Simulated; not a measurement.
## Geometry relaxation of Ga$_{2}$SbAs (part 1 of 2)

Ga$_{2}$SbAs (4 atoms in the cell), computed with DFT r2SCAN, scalar-relativistic, plane waves, PAW, no spin polarisation.

The structure was made by swapping elements on the sites of another compound; it need not be a known phase. It belongs to a series of runs on one base structure; here: P -> Sb on all its sites, cell and atoms relaxed.

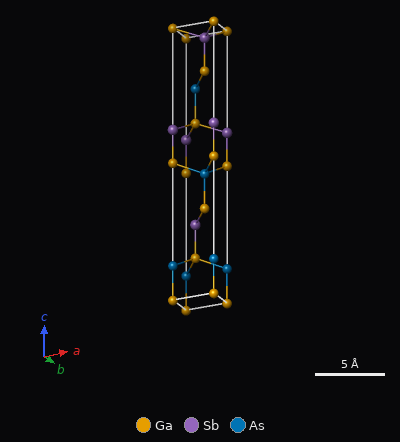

Figure 1. The input geometry (ball-and-stick view of the cell 3 times as large as that of the calculation, set on its symmetry axes, seen at an oblique angle). An atom can appear more than once, as a periodic image. Near neighbours in the periodic cell (some may lie outside the picture): Ga has 1 As at 2.56 Å and 3 Sb at 2.50 Å; Ga has 3 As at 2.53 Å and 1 Sb at 2.47 Å; Sb has 4 Ga at 2.47 to 2.50 Å; As has 4 Ga at 2.53 to 2.56 Å.

The input:
```yaml
crystal:
  lattice:
    - [2.0525892327, 1.185062946, 6.7072773484]
    - [-2.0525892327, 1.185062946, 6.7072773484]
    - [0.0, -2.370125892, 6.7072773484]
  atoms:
    - { symbol: Ga, position: [0.9976126639, 0.9976126639, 0.9976126639] }
    - { symbol: Ga, position: [0.5024770879, 0.5024770879, 0.5024770879] }
    - { symbol: Sb, position: [0.6250504151, 0.6250504151, 0.6250504151] }
    - { symbol: As, position: [0.1248598231, 0.1248598231, 0.1248598231] }
basis:
  ecutwfc: 500
kpoints:
  mp_grid: { grid: [6, 6, 6] }
hamiltonian:
  xc: r2scan
scf:
  occupations: { method: gaussian, width: 0.1 }
output:
  forces: true
  stress: true
  eigenvalues: true
relax:
  adjacent_minimum: "off"
  f_tol: 0.05
  max_steps: 60
  cell: { stress_tol: 0.5 }
```

Machine: 2 threads of AMD EPYC (Zen 3), 32 GiB of memory available, shared host.

Launched with:
```bash
dft run input.yaml --threads 2 --pin off --max-ram 5120MiB --backend cpu --events-out ev --progress --plain --runs-dir out
```

What the program printed:
```
basis.fft_grid_basis auto: the FFT boxes are laid along the combinations [[1, 0, -1], [0, 1, -1], [0, 0, 1]] of the cell's own vectors, 4.105, 4.105 and 7.114 Å long. The dense box has 30×30×54 points. Along the cell's own vectors, as sized, it would have 54×54×54, 3.24 times as many. Of the 6 symmetry operations that the crystal satisfies within crystal.symmetry.tolerance (time reversal apart; of a slab, those that keep its plane) the dense box along the cell's own vectors carries 6, and the one as laid loses 4 of those. basis.fft_grid_basis: typed keeps the cell's own vectors: state it where this run's energies or levels are differenced outside the engine with another run's, or held beside a run that keeps those vectors.
Engine: dft, x86_64-unknown-linux-gnu
Pseudopotentials: kind: paw
Pseudopotential: Ga, paw, valence charge 13, recommended cutoff 500 eV (meta_gga), Ga.paw
Pseudopotential: Sb, paw, valence charge 15, recommended cutoff 500 eV (meta_gga), Sb.paw
Pseudopotential: As, paw, valence charge 15, recommended cutoff 500 eV (meta_gga), As.paw
Functional definition: r2SCAN
  parameter k0 = 0.174
  parameter k1 = 0.065
  parameter a1 = 4.9479
  exchange = r2scan_x(k0 = k0, k1 = k1, a1 = a1)
  correlation = r2scan_c
Crystal: 4 atoms, lattice volume = 97.891 Å³
Basis set: ecut = 500 eV, 2467 PW (Γ), FFT grids on a1−a3, a2−a3, a3, exchange–correlation on 120×120×216 points (64 copies of the dense FFT grid, shifted against one another)
Bands: 34, of which v1, the nominal top of the filled ones, is band 28 counted from 1 (27 counted from 0)
Symmetry: 6 space group operations
Space group: R3m (ITA 160), of the structure as read, at distance tolerance 4.6e-5 Å
k-points: 32 of 216 (time reversal used)
Non-local potential: Ga, projectors of the file, l = 0: 2, l = 1: 2, l = 2: 3, l = 3: 1
Non-local potential: Sb, projectors of the file, l = 0: 2, l = 1: 2, l = 2: 2, l = 3: 2
Non-local potential: As, projectors of the file, l = 0: 2, l = 1: 2, l = 2: 3, l = 3: 1
PAW form: soft (Blöchl's): semilocal exchange-correlation on the pseudo side does not see the compensation charge
PAW frozen core: Ga, regenerated for the run's functional (the file was generated under x = pbe(κ = 0.804, μ = 0.2195149727645171), c = pbe(β = 0.06672455060314922))
PAW frozen core: Sb, regenerated for the run's functional (the file was generated under x = pbe(κ = 0.804, μ = 0.2195149727645171), c = pbe(β = 0.06672455060314922))
PAW frozen core: As, regenerated for the run's functional (the file was generated under x = pbe(κ = 0.804, μ = 0.2195149727645171), c = pbe(β = 0.06672455060314922))
PAW one-centre angular grid: Ga, 590 points (default); XC on 160 Gauss nodes
PAW one-centre angular grid: Sb, 590 points (default); XC on 160 Gauss nodes
PAW one-centre angular grid: As, 590 points (default); XC on 160 Gauss nodes
Initial density: superposition of atomic densities (neutral atoms: chi_scale 0, normalization atom), corrected by the library's trained network
Initial wavefunctions: pseudopotential atomic-orbital guess
Functional: x = r2scan, c = r2scan; τ floored in thin density (d = 2e-4 eV/Å³)
SCF iter   1: F=—  HF=-18945.079361 eV  |F-HF|=—  |Δ(HF+E_count)|=         —  Δρ=7.94e-3  dr2=2.42e-2  dr2_τ=9.66e-3  ethr=1.77e-3  ⟨swp⟩=6.4  Hψ=4531  notcnv=0
preconditioner: auto → Resta (q_TF=auto, 2.486 Å⁻¹)  ε∞=3.2  [insulator: Δε(μ)=0.491 eV  Ē_g=15.235 eV  σ=0.100 eV  W_gap=1.00  n_scr=28 (ndim 8)  ℏωp=22.5 eV  f_vac=0.079  D(μ)=0.00/eV (n_scr^D=0)  ε∞_Penn≈3.2]
SCF iter   2: F=—  HF=-18945.103407 eV  |F-HF|=—  |Δ(HF+E_count)|=   2.40e-2  Δρ=2.00e-3  dr2=1.96e-3  dr2_τ=7.95e-5  ethr=4.32e-5  ⟨swp⟩=2.0  Hψ=2389  notcnv=0  defer=43
SCF iter   3: F=—  HF=-18945.103028 eV  |F-HF|=—  |Δ(HF+E_count)|=   3.78e-4  Δρ=1.75e-3  dr2=1.14e-3  dr2_τ=1.10e-5  ethr=3.49e-6  ⟨swp⟩=2.0  Hψ=1545  notcnv=0  defer=43
SCF iter   4: F=—  HF=-18945.103278 eV  |F-HF|=—  |Δ(HF+E_count)|=   2.49e-4  Δρ=3.32e-4  dr2=5.66e-5  dr2_τ=1.49e-6  ethr=2.03e-6  ⟨swp⟩=3.0  Hψ=2006  notcnv=0  defer=43
SCF iter   5: F=—  HF=-18945.103268 eV  |F-HF|=—  |Δ(HF+E_count)|=   9.41e-6  Δρ=8.21e-5  dr2=4.72e-6  dr2_τ=1.45e-7  ethr=1.01e-7  ⟨swp⟩=2.0  Hψ=1941  notcnv=0  defer=43
SCF iter   6: F=—  HF=-18945.103272 eV  |F-HF|=—  |Δ(HF+E_count)|=   4.06e-6  Δρ=2.97e-5  dr2=1.01e-6  dr2_τ=1.39e-8  ethr=8.44e-9  ⟨swp⟩=2.0  Hψ=1621  notcnv=0  defer=43
SCF iter   7: F=—  HF=-18945.103273 eV  |F-HF|=—  |Δ(HF+E_count)|=   6.65e-7  Δρ=1.09e-5  dr2=1.72e-7  dr2_τ=1.62e-9  ethr=1.80e-9  ⟨swp⟩=2.0  Hψ=1621  notcnv=0  defer=43
SCF iter   8: F=-18945.103273 eV  HF=-18945.103273 eV  |F-HF|=1.35e-8  |Δ(HF+E_count)|=   5.20e-9  Δρ=4.64e-6  dr2=2.58e-8  dr2_τ=2.90e-10  ethr=1.79e-10  ⟨swp⟩=10.2  Hψ=4592  notcnv=0
SCF 1 converged in 8 iterations: F = -18945.103273 eV  dr2 = 2.58e-8
  greatest PAW one-centre occupation: 0.999 electrons in one spin orbital (limit 2), on the As atom at site 3 (counted from 0), in its partial waves of l = 2
relax step   1: F+E_penalty+E_count = -18945.10327283 eV  Δ(F+E_penalty+E_count) = +0.000e0 eV  max|allowed force component| = 2.046e0 eV/Å  Δτ_max = 0.0000 Å  P = +4.648 GPa  Ω = 97.891 Å³  (8 SCF iters, dr2 threshold 1.00e-7 eV, accepted)
Crystal: 4 atoms, lattice volume = 103.475 Å³
Basis set: ecut = 500 eV, 2647 PW (Γ), FFT grids on a1−a3, a2−a3, a3, exchange–correlation on 120×120×216 points (64 copies of the dense FFT grid, shifted against one another)
Initial density: handed on by an earlier stage of this run
Initial wavefunctions: those handed on with the density
iter 1 solved again at ethr=5.89e-4 eV; its pass at ethr=3.10e-3 eV (dr2=3.30e-1 eV) is discarded
SCF iter   1: F=—  HF=-18944.937361 eV  |F-HF|=—  |Δ(HF+E_count)|=         —  Δρ=1.94e-2  dr2=3.38e-1  dr2_τ=3.82e-1  ethr=5.89e-4  ⟨swp⟩=1.0  Hψ=5673  notcnv=0
preconditioner: auto → Resta (q_TF=auto, 2.463 Å⁻¹)  ε∞=3.2  [insulator: Δε(μ)=0.133 eV  Ē_g=14.936 eV  σ=0.100 eV  W_gap=0.53  n_scr=28 (ndim 8)  ℏωp=21.9 eV  f_vac=0.099  D(μ)=0.19/eV (n_scr^D=0)  ε∞_Penn≈3.2]
SCF iter   2: F=—  HF=-18945.403031 eV  |F-HF|=—  |Δ(HF+E_count)|=   4.66e-1  Δρ=9.49e-3  dr2=3.95e-2  dr2_τ=5.62e-4  ethr=5.89e-4  ⟨swp⟩=3.2  Hψ=1917  notcnv=0
preconditioner: auto → Kerker (q_TF=auto, 2.463 Å⁻¹)  [metal: Δε(μ)=0.102 eV  Ē_g=14.849 eV  σ=0.100 eV  W_gap=0.46  n_scr=28 (ndim 8)  ℏωp=21.9 eV  f_vac=0.094  D(μ)=0.30/eV (n_scr^D=0)]
SCF iter   3: F=—  HF=-18945.408682 eV  |F-HF|=—  |Δ(HF+E_count)|=   5.65e-3  Δρ=4.50e-3  dr2=1.69e-2  dr2_τ=7.24e-5  ethr=7.06e-5  ⟨swp⟩=2.0  Hψ=1763  notcnv=0  defer=16
SCF iter   4: F=—  HF=-18945.412505 eV  |F-HF|=—  |Δ(HF+E_count)|=   3.82e-3  Δρ=1.58e-3  dr2=5.15e-3  dr2_τ=2.15e-5  ethr=3.03e-5  ⟨swp⟩=2.0  Hψ=1741  notcnv=0  defer=16
SCF iter   5: F=—  HF=-18945.411250 eV  |F-HF|=—  |Δ(HF+E_count)|=   1.26e-3  Δρ=7.42e-4  dr2=2.19e-3  dr2_τ=4.85e-6  ethr=9.20e-6  ⟨swp⟩=2.0  Hψ=1500  notcnv=0  defer=16
SCF iter   6: F=—  HF=-18945.411096 eV  |F-HF|=—  |Δ(HF+E_count)|=   1.54e-4  Δρ=4.05e-4  dr2=3.37e-4  dr2_τ=1.55e-6  ethr=3.91e-6  ⟨swp⟩=2.0  Hψ=1645  notcnv=0  defer=16
SCF iter   7: F=—  HF=-18945.411076 eV  |F-HF|=—  |Δ(HF+E_count)|=   1.97e-5  Δρ=1.73e-4  dr2=5.17e-5  dr2_τ=3.58e-7  ethr=6.02e-7  ⟨swp⟩=2.0  Hψ=1986  notcnv=0  defer=18
SCF iter   8: F=—  HF=-18945.411075 eV  |F-HF|=—  |Δ(HF+E_count)|=   5.77e-7  Δρ=8.89e-5  dr2=1.69e-5  dr2_τ=2.32e-7  ethr=9.23e-8  ⟨swp⟩=2.0  Hψ=1959  notcnv=0  defer=18
SCF iter   9: F=—  HF=-18945.411072 eV  |F-HF|=—  |Δ(HF+E_count)|=   3.26e-6  Δρ=3.43e-5  dr2=3.04e-6  dr2_τ=2.76e-8  ethr=3.01e-8  ⟨swp⟩=2.0  Hψ=1962  notcnv=0  defer=18
SCF iter  10: F=—  HF=-18945.411072 eV  |F-HF|=—  |Δ(HF+E_count)|=   1.26e-7  Δρ=2.07e-5  dr2=6.43e-7  dr2_τ=5.58e-9  ethr=5.43e-9  ⟨swp⟩=2.0  Hψ=1963  notcnv=0  defer=18
SCF iter  11: F=-18945.411072 eV  HF=-18945.411072 eV  |F-HF|=5.62e-8  |Δ(HF+E_count)|=   3.06e-7  Δρ=9.73e-6  dr2=1.50e-7  dr2_τ=1.19e-9  ethr=7.14e-10  ⟨swp⟩=8.6  Hψ=5374  notcnv=0
SCF 2 converged in 11 iterations: F = -18945.411072 eV  dr2 = 1.50e-7
relax step   2: F+E_penalty+E_count = -18945.41107211 eV  Δ(F+E_penalty+E_count) = -3.078e-1 eV  max|allowed force component| = 4.064e-1 eV/Å  Δτ_max = 0.1954 Å  P = -0.239 GPa  Ω = 103.475 Å³  energy of the carried Pulay correction = -1.243e-3 eV  (11 SCF iters, dr2 threshold 4.00e-7 eV, accepted)
Crystal: 4 atoms, lattice volume = 103.595 Å³
Basis set: ecut = 500 eV, 2659 PW (Γ), FFT grids on a1−a3, a2−a3, a3, exchange–correlation on 120×120×216 points (64 copies of the dense FFT grid, shifted against one another)
iter 1 solved again at ethr=2.53e-5 eV; its pass at ethr=3.10e-3 eV (dr2=1.42e-2 eV) is discarded
SCF iter   1: F=—  HF=-18945.402285 eV  |F-HF|=—  |Δ(HF+E_count)|=         —  Δρ=3.98e-3  dr2=1.41e-2  dr2_τ=2.23e-2  ethr=2.53e-5  ⟨swp⟩=1.9  Hψ=5201  notcnv=0
preconditioner: auto → Resta (q_TF=auto, 2.462 Å⁻¹)  ε∞=3.2  [insulator: Δε(μ)=0.223 eV  Ē_g=14.837 eV  σ=0.100 eV  W_gap=0.60  n_scr=28 (ndim 8)  ℏωp=21.9 eV  f_vac=0.088  D(μ)=0.16/eV (n_scr^D=0)  ε∞_Penn≈3.2]
SCF iter   2: F=—  HF=-18945.434129 eV  |F-HF|=—  |Δ(HF+E_count)|=   3.18e-2  Δρ=2.23e-3  dr2=2.23e-3  dr2_τ=2.58e-5  ethr=2.52e-5  ⟨swp⟩=2.0  Hψ=1833  notcnv=0
SCF iter   3: F=—  HF=-18945.434311 eV  |F-HF|=—  |Δ(HF+E_count)|=   1.82e-4  Δρ=1.05e-3  dr2=6.68e-4  dr2_τ=2.86e-6  ethr=3.98e-6  ⟨swp⟩=1.2  Hψ=1232  notcnv=0
SCF iter   4: F=—  HF=-18945.434477 eV  |F-HF|=—  |Δ(HF+E_count)|=   1.66e-4  Δρ=5.15e-4  dr2=1.62e-4  dr2_τ=8.90e-7  ethr=1.19e-6  ⟨swp⟩=2.0  Hψ=1980  notcnv=0
SCF iter   5: F=—  HF=-18945.434428 eV  |F-HF|=—  |Δ(HF+E_count)|=   4.88e-5  Δρ=1.22e-4  dr2=1.71e-5  dr2_τ=9.58e-8  ethr=2.89e-7  ⟨swp⟩=2.0  Hψ=1969  notcnv=0
SCF iter   6: F=—  HF=-18945.434431 eV  |F-HF|=—  |Δ(HF+E_count)|=   3.05e-6  Δρ=2.90e-5  dr2=1.09e-6  dr2_τ=1.46e-8  ethr=3.06e-8  ⟨swp⟩=2.0  Hψ=1984  notcnv=0
SCF iter   7: F=-18945.434432 eV  HF=-18945.434432 eV  |F-HF|=5.76e-8  |Δ(HF+E_count)|=   4.25e-8  Δρ=1.11e-5  dr2=1.24e-7  dr2_τ=1.60e-9  ethr=7.14e-10  ⟨swp⟩=7.0  Hψ=5440  notcnv=0
SCF 3 converged in 7 iterations: F = -18945.434432 eV  dr2 = 1.24e-7
relax step   3: F+E_penalty+E_count = -18945.43443160 eV  Δ(F+E_penalty+E_count) = -2.336e-2 eV  max|allowed force component| = 9.624e-2 eV/Å  Δτ_max = 0.0415 Å  P = -0.213 GPa  Ω = 103.595 Å³  energy of the carried Pulay correction = -1.269e-3 eV  (7 SCF iters, dr2 threshold 4.00e-7 eV, accepted)
Crystal: 4 atoms, lattice volume = 103.277 Å³
Basis set: ecut = 500 eV, 2671 PW (Γ), FFT grids on a1−a3, a2−a3, a3, exchange–correlation on 120×120×216 points (64 copies of the dense FFT grid, shifted against one another)
iter 1 solved again at ethr=6.23e-7 eV; its pass at ethr=3.10e-3 eV (dr2=3.49e-4 eV) is discarded
SCF iter   1: F=—  HF=-18945.432946 eV  |F-HF|=—  |Δ(HF+E_count)|=         —  Δρ=8.19e-4  dr2=3.58e-4  dr2_τ=1.71e-3  ethr=6.23e-7  ⟨swp⟩=2.6  Hψ=5359  notcnv=0
preconditioner: auto → Resta (q_TF=auto, 2.464 Å⁻¹)  ε∞=3.2  [insulator: Δε(μ)=0.264 eV  Ē_g=14.849 eV  σ=0.100 eV  W_gap=0.59  n_scr=28 (ndim 8)  ℏωp=21.9 eV  f_vac=0.087  D(μ)=0.15/eV (n_scr^D=0)  ε∞_Penn≈3.2]
SCF iter   2: F=—  HF=-18945.435422 eV  |F-HF|=—  |Δ(HF+E_count)|=   2.48e-3  Δρ=4.61e-4  dr2=1.07e-4  dr2_τ=1.25e-6  ethr=6.23e-7  ⟨swp⟩=2.2  Hψ=1822  notcnv=0
SCF iter   3: F=—  HF=-18945.435428 eV  |F-HF|=—  |Δ(HF+E_count)|=   5.96e-6  Δρ=2.01e-4  dr2=2.72e-5  dr2_τ=1.54e-7  ethr=1.91e-7  ⟨swp⟩=1.6  Hψ=1151  notcnv=0
SCF iter   4: F=—  HF=-18945.435434 eV  |F-HF|=—  |Δ(HF+E_count)|=   5.83e-6  Δρ=3.58e-5  dr2=1.21e-6  dr2_τ=2.05e-8  ethr=4.87e-8  ⟨swp⟩=2.0  Hψ=1665  notcnv=0
SCF iter   5: F=-18945.435433 eV  HF=-18945.435433 eV  |F-HF|=5.30e-8  |Δ(HF+E_count)|=   5.02e-7  Δρ=1.76e-5  dr2=3.26e-7  dr2_τ=4.81e-9  ethr=7.14e-10  ⟨swp⟩=7.0  Hψ=5368  notcnv=0
SCF 4 converged in 5 iterations: F = -18945.435433 eV  dr2 = 3.26e-7
relax step   4: F+E_penalty+E_count = -18945.43543338 eV  Δ(F+E_penalty+E_count) = -1.002e-3 eV  max|allowed force component| = 5.151e-3 eV/Å  Δτ_max = 0.0096 Å  P = -0.036 GPa  Ω = 103.277 Å³  energy of the carried Pulay correction = -1.200e-3 eV  (5 SCF iters, dr2 threshold 4.00e-7 eV, accepted)
Basis set: ecut = 500 eV, 2671 PW (Γ), FFT grids on a1−a3, a2−a3, a3, exchange–correlation on 128×128×216 points (64 copies of the dense FFT grid, shifted against one another)
Initial wavefunctions: pseudopotential atomic-orbital guess (no wavefunctions were taken with the density)
iter 1 solved again at ethr=5.14e-7 eV; its pass at ethr=3.10e-3 eV (dr2=2.88e-4 eV) is discarded
```

The r2SCAN cell relaxation behind this (4 atoms in its input) took 63 s on 2 threads of AMD EPYC 7R43 (Zen 3). The machine was shared, and the program was a development build.
